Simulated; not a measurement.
**PH₂+ (triplet): trial inputs and their diagnosis at distance P1–H2 = 4.794 Å**

2 inputs are run for PH₂+ (triplet) as typed; the log has to tell whether the result can be used and what must change.

Program: an electronic-structure code, Gaussian basis. Level of theory: the settings change from run to run. These are calculated values, not measurements.

20 further runs of the same task are left out: 16 that didn't finish, 4 set aside as unsound or not needed.

### 1 The geometry

The geometry derives from a PBE0/def2-TZVP stationary point (not a proven minimum). One bond is set to the value named and the two fragments are kept rigid.

3 atoms, charge 1, spin multiplicity 3.

Atoms are counted from 1 here; the program's logs count them from 0.

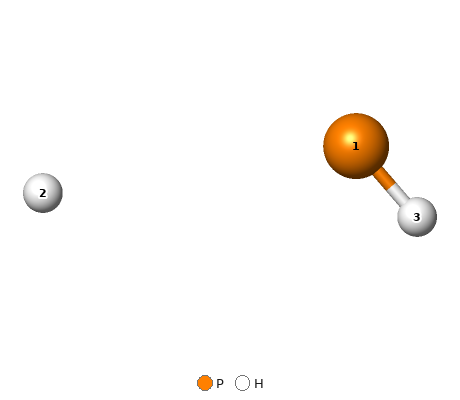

The geometry (phosphorus orange, hydrogen white); atoms are numbered from 1 in the order of the file.

As a file:

```
P     0.00000   -0.09169    0.09036
H     0.00000    2.22492   -4.10676
H     0.00000    0.59258    1.33008
```

### 2 Attempt 1

The input, in.yaml:

```yaml
crystal:
  periodic: [false, false, false]
  atoms:
    - {symbol: P, position_ang: [0.050000, 2.524920, -4.056757]}
    - {symbol: H, position_ang: [0.000000, 2.224920, -4.106757]}
    - {symbol: H, position_ang: [0.000000, 0.592579, 1.330076]}
basis:
  gaussian: {orbitals: cc-pVDZ}
total_charge: 1
magnetization: {spin_polarized: true, initial_magnetization: 2}
correlation: {method: bccd_t, electrons: valence}
```

Run with:

```console
$ dft run in.yaml --threads 1 --pin off --events-out ev --progress --plain --max-ram 2393MiB
```

Standard output, shortened:

```text
Functional definition: HF
  name "HF"
  cite "Fock, Z. Phys. 61, 126 (1930) doi:10.1007/BF01340294"
  parent pbe
[...]
276 factors; integrals over basis functions are off by at most 2.3e-4 eV
[...]
mean field -9111.80548662 eV, -334.8526754298 hartree, gradient 5.2e-6 eV, S^2 3.000960; 25 other end points of the search recorded, 0 dependent functions left out
determinant -9111.80548662 eV, -334.8526754298 hartree, with singles and doubles -9114.06689838 eV, -334.9357807791 hartree
determinant -9110.77073826 eV, -334.8146491290 hartree, with singles and doubles -9113.13899642 eV, -334.9016810108 hartree
determinant -9110.77070603 eV, -334.8146479446 hartree, with singles and doubles -9113.13876510 eV, -334.9016725101 hartree
determinant -9110.77069157 eV, -334.8146474131 hartree, with singles and doubles -9113.13945815 eV, -334.9016979791 hartree
determinant -9110.54815134 eV, -334.8064692104 hartree, with singles and doubles -9113.07291677 eV, -334.8992526285 hartree
determinant -9110.54621434 eV, -334.8063980271 hartree, with singles and doubles -9113.11587586 eV, -334.9008313462 hartree
determinant -9110.54619378 eV, -334.8063972713 hartree, with singles and doubles -9113.11544836 eV, -334.9008156356 hartree
determinant -9109.80013674 eV, -334.7789801807 hartree, with singles and doubles -9112.54898284 eV, -334.8799984119 hartree
determinant -9109.80012566 eV, -334.7789797736 hartree, with singles and doubles -9112.54909181 eV, -334.8800024165 hartree
determinant -9109.80011129 eV, -334.7789792455 hartree, with singles and doubles -9112.54910464 eV, -334.8800028880 hartree
determinant -9109.80009942 eV, -334.7789788093 hartree, with singles and doubles -9112.54909903 eV, -334.8800026817 hartree
determinant -9109.80007990 eV, -334.7789780919 hartree, with singles and doubles -9112.54906394 eV, -334.8800013921 hartree
determinant -9109.80001893 eV, -334.7789758514 hartree, with singles and doubles -9112.54884173 eV, -334.8799932260 hartree
determinant -9108.76408099 eV, -334.7409058343 hartree, with singles and doubles -9111.61452477 eV, -334.8456577113 hartree
determinant -9108.76386629 eV, -334.7408979441 hartree, with singles and doubles -9111.61426198 eV, -334.8456480539 hartree
5 core orbitals not correlated: weight in the atoms' cores, before any rotation towards them, 0.998 or more for the frozen orbitals, at most 0.000 for the correlated occupied ones
reference -9111.80548662 eV, -334.8526754298 hartree; 4, 2 occupied and 19, 21 virtual orbitals, 276 factors
second order -1.75196306 eV of doubles, -0.00000000 eV of singles
cycle   1  -2.25925405 eV  change   -7.3e-2 eV  update   8.2e-3
[...]
cycle   7  -2.26000135 eV  change   -2.3e-6 eV  update   4.9e-6
perturbative correction -0.03616488 eV, -0.0013290350 hartree
Total energy: -9114.10165285 eV, -334.9370579824 hartree
```

Wall time 1.6 s (1 thread of Arm Neoverse V2, shared host).

**Diagnosis.** The run converged, which proves nothing about the input. One atom lies on top of another. The shortest distance is 0.31 Å, against 1.42 Å in the geometry of step 1. Its energy belongs to another geometry. To mend it, restore its position.

### 3 Attempt 2

The input, in.yaml:

```yaml
crystal:
  periodic: [false, false, false]
  atoms:
    - {symbol: P, position_ang: [0.000000, -0.091686, 0.090358]}
    - {symbol: H, position_ang: [0.000000, 2.224920, -4.106757]}
    - {symbol: H, position_ang: [0.000000, 0.592579, 1.330076]}
basis:
  gaussian: {orbitals: def2-TZVPP, point_charges: [{charge: -1.00, position_ang: [3.392, -0.968, -0.647]}]}
total_charge: 1
magnetization: {spin_polarized: false, initial_magnetization: 2}
correlation: {method: ccsdtq, electrons: all}
accuracy: high
```

The command is unchanged.

Standard output:

```text
Functional definition: HF
  name "HF"
  cite "Fock, Z. Phys. 61, 126 (1930) doi:10.1007/BF01340294"
  parent pbe
  exchange = exact_x
  correlation = 0
860 factors; integrals over basis functions are off by at most 7.5e-9 eV
mean field evaluation 1: about -9288.9745 eV, gradient 1.2e1 eV
mean field evaluation 2: about -9288.9774 eV, gradient 1.2e1 eV
mean field evaluation 4: about -9294.7224 eV, gradient 7.9e0 eV
mean field evaluation 8: about -9295.0185 eV, gradient 6.7e-1 eV
mean field evaluation 16: about -9295.0221 eV, gradient 1.8e-8 eV
mean field evaluation 32: about -9295.0221 eV, gradient 8.5e-2 eV
mean field evaluation 64: about -9294.7673 eV, gradient 2.2e-2 eV
mean field evaluation 96: about -9294.7652 eV, gradient 2.2e-1 eV
mean field evaluation 128: about -9290.4332 eV, gradient 1.2e-1 eV
mean field evaluation 160: about -9294.7673 eV, gradient 3.7e-4 eV
mean field -9295.02213860 eV, -341.5857632013 hartree, gradient 2.6e-8 eV, S^2 2.000000; 5 other end points of the search recorded, 0 dependent functions left out
mean field evaluation 192: about -9295.1688 eV, gradient 1.9e-1 eV
mean field evaluation 224: about -9294.9746 eV, gradient 5.3e-1 eV
determinant -9295.02213860 eV, -341.5857632013 hartree, with singles and doubles -9302.61901517 eV, -341.8649432660 hartree
determinant -9294.76730378 eV, -341.5763981945 hartree, with singles and doubles -9302.38842316 eV, -341.8564691659 hartree
determinant -9295.02213860 eV, -341.5857632013 hartree, with singles and doubles -9302.55994003 eV, -341.8627722944 hartree
determinant -9294.76730378 eV, -341.5763981945 hartree, with singles and doubles -9302.32868710 eV, -341.8542739062 hartree
reference -9295.02213860 eV, -341.5857632013 hartree; 9, 7 occupied and 61, 63 virtual orbitals, 860 factors
second order -6.80836712 eV of doubles, -0.08835824 eV of singles
Error: with its amplitudes the run needs 222.95 GiB of memory by its plan, which may be too low or too high, and 2.33 GiB are given
refused for memory
```

It took 19 s on 1 thread of Arm Neoverse V2, shared host; peak memory 0.4 GiB.

**Diagnosis.** The run was refused for memory. The method is too large for the memory allowed. Cure: freeze cores, shrink the basis or take a lower level.

### 4 How the runs ended

| attempt | level | ended | cause | time |
| --- | --- | --- | --- | --- |
| 1 | BCCD(T) on UHF/cc-pVDZ | converged | one atom lies on top of another | 1.6 s |
| 2 | CCSDTQ on ROHF/def2-TZVPP | out of memory | the method is too large for the memory allowed | 19 s |

1 converged, 1 out of memory. The input that converges on a wrong geometry or spin is the dangerous one: no error points at it, so geometry and ⟨S²⟩ have to be checked.
